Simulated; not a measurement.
The system is Mn3CuN, space group Pm-3m.

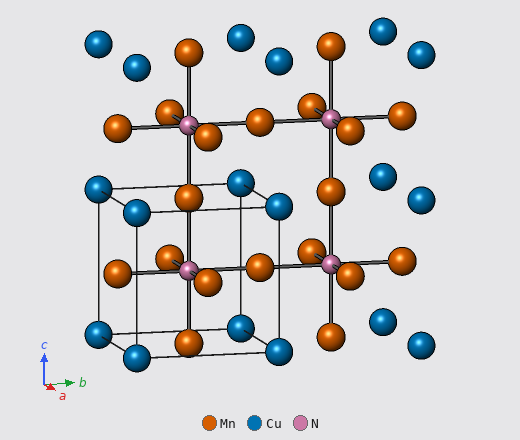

The structure (manganese orange, copper blue, nitrogen pink). 1×2×2 cells are drawn. Some periodic images of atoms are drawn too.

```
Mn Cu N
1.0
     3.82885    0.00000    0.00000
     0.00000    3.82885    0.00000
     0.00000    0.00000    3.82885
Mn Cu N
3 1 1
Direct
  0.00000 0.50000 0.50000
  0.50000 0.50000 0.00000
  0.50000 0.00000 0.50000
  0.00000 0.00000 0.00000
  0.50000 0.50000 0.50000
```

Method: PBEsol; plane-wave spin-polarised DFT, collinear, PAW, self-consistent single point; PAW set soft_1. Run with cutoff 420 eV, 10×10×10 k-mesh, Fermi-Dirac occupations, smearing width 0.1 eV, search for lower states off, initial order ferri ++-, supercell matrix ([1, 0, 0], [0, 1, 0], [0, 0, 1]), start orbitals atoms, PAW set soft 1, starting moments 3.5 3.5 -3.5 0 0 μB. The run is spin-polarised. Functional: PBEsol. The cell is a computed entry of a database, at its computed volume; whether it is the phase that this substance takes at low temperature was not checked, so the results belong to this structure alone. The program's own search for lower states was off in the run that this rests on.

Give the site moment at this level of theory.

The site moments add up to 0.84 μB, near the cell's 0.92 μB; the rest lies between the atoms. Of the site moment by atom, the largest in size is -2.41 μB, on Mn3.

Site moment by atom:

| atom | site moment (μB) |
| --- | --- |
| Mn1 | 1.64 |
| Mn2 | 1.64 |
| Mn3 | -2.41 |
| Cu4 | 0.01 |
| N5 | -0.03 |

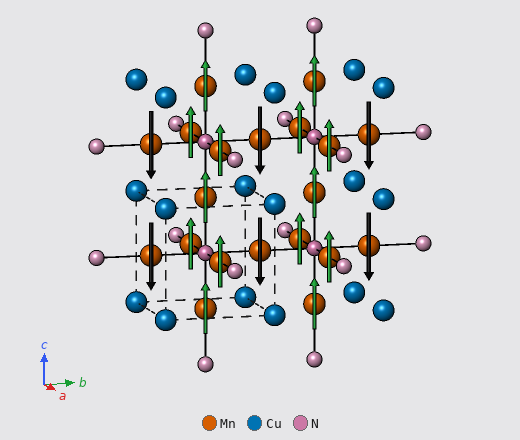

Site moment as arrows, the longest 2.41 μB. Up and down stand for the sign. Arrows give size and sign along the axis of quantisation, drawn up and down the page. The two directions have two colours. 1×2×2 cells are drawn.

The run (SCF, PBEsol, spin-polarised, Mn3CuN, 5 atoms, k-mesh 10×10×10, cutoff 420 eV) took 17 s on 4 threads of Arm Neoverse V2, shared host.

[Logs and program files are shortened in this print: banners, set-up blocks, solver, clock and traceback lines can be left out without a mark of their own.]

[Logs are printed without paths, hosts, clocks, repeated set-up lines and the standing remarks that a program may print on its own settings, such as how far it seeks lower states.]

[Hosts, paths, dates, database ids (printed as entryN), source tags and the programs' standing remarks are cut or masked in the printed files.]

[Where a cell is said to come from a database of computed structures, the database is the Materials Project.]
